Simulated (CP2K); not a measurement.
System: Mg, space group P6_3/mmc (No. 194).

Starting cell:
```yaml
crystal:
  lattice:
    - [3.20930, 0.00000, 0.00000]
    - [-1.60465, 2.77934, 0.00000]
    - [0.00000, 0.00000, 5.21030]
  atoms:
    - { symbol: Mg, position: [0.66667, 0.33333, 0.75000] }
    - { symbol: Mg, position: [0.33333, 0.66667, 0.25000] }
```

Method: DFT in Gaussian orbitals with a plane-wave density, no spin polarisation; energies at scaled volumes of the given cell, shape and fractions fixed, counted from the fit's minimum, third-order Birch-Murnaghan fit (CP2K 2026.2). Level: PBEsol.

```json
{"setting": "k mesh", "value": "10×10×5"}
{"setting": "occupations", "value": "Fermi–Dirac"}
{"setting": "smearing width", "value": "0.05 eV"}
{"setting": "potentials", "value": "GTH PBE with UZH TZVP basis"}
{"setting": "density cutoff", "value": "19050 eV"}
{"setting": "program settings", "value": "ngrids 5, basis sets Mg TZVP-MOLOPT-PBE-GTH-q10, cutoff ry 1400 Ry, rel cutoff ry 60 Ry"}
```

Describe the result: the energy and pressure against volume. The volume takes the values 21.84, 22.31, 22.77, 23.24, 23.70, 24.17, 24.63 Å³/atom.

A third-order Birch–Murnaghan fit gives V0 = 23.14 Å³/atom, B0 = 34.1 GPa. The energy is 8.94 meV/atom at volume 21.84 Å³/atom and 8.77 meV/atom at 24.63 Å³/atom; the lowest computed point is at volume 23.24 Å³/atom (0.21 meV/atom), and no other minimum shows. The pressure falls from 2.32 GPa at volume 21.84 Å³/atom to −1.81 GPa at 24.63 Å³/atom, and changes sign near 23.20 Å³/atom.

```csv
volume (Å³/atom),energy (meV/atom),pressure (GPa)
21.84,8.94,2.32
22.31,3.52,1.44
22.77,0.50,0.64
23.24,0.21,-0.06
23.70,1.35,-0.70
24.17,4.25,-1.28
24.63,8.77,-1.81
```

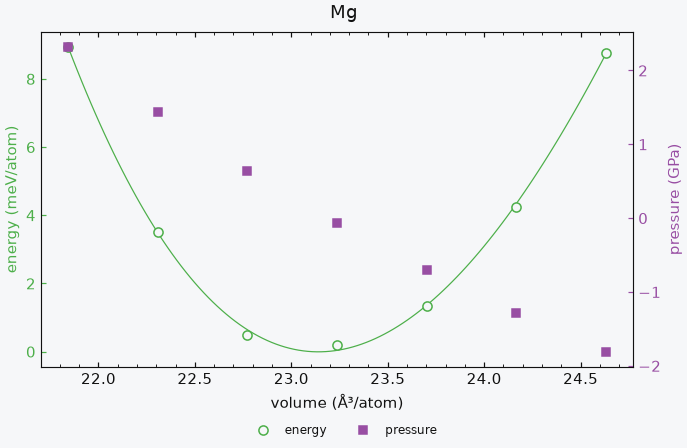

Limits of the calculation: shape and atomic fractions are frozen while scaling, which makes layered, chain and framework solids too stiff.

The PBEsol equation of state behind this (2 atoms in its input) needed 96 s of wall time on one thread of Arm Neoverse V1. The host was shared with other jobs, which can slow a run.
